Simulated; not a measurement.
# The band structure of CdSe by PBEsol, RPBE and r²SCAN

CdSe in the cubic space group F4̄3m, with a = 6.141 Å. The same cell and path were run with PBEsol, RPBE and r²SCAN. Each set has its zero at its own valence-band top.

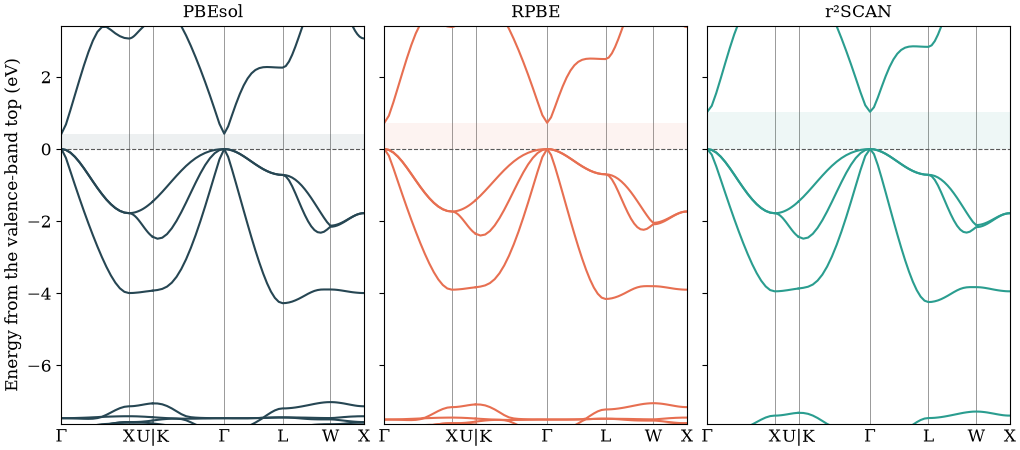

| functional | gap on the path (eV) | smallest vertical gap (eV) | valence top | conduction bottom |
| --- | --- | --- | --- | --- |
| PBEsol | 0.43 | 0.43 | Γ | Γ |
| RPBE | 0.73 | 0.73 | Γ | Γ |
| r²SCAN | 1.03 | 1.03 | Γ | Γ |

r²SCAN gives the widest gap on this path, 1.03 eV, and PBEsol the narrowest, 0.43 eV: 0.60 eV apart. Both band edges stay at the same points. The run leaves out spin–orbit coupling, which splits some of these bands by up to a few tenths of an eV.

Unless a measurement is named, the values are calculated.

What the underlying runs cost (SCF, bands and DOS, CdSe, 2 atoms, k-mesh 8×8×8, dense mesh 14×14×14), all on 2 threads of Intel Xeon Platinum 8259CL at 2.50GHz (Skylake/Cascade Lake), shared host:

| level | cutoff | wall time |
| --- | --- | --- |
| PBEsol | 420 eV | 17 s |
| RPBE | 420 eV | 10 s |
| r2SCAN | 500 eV | 17 s |
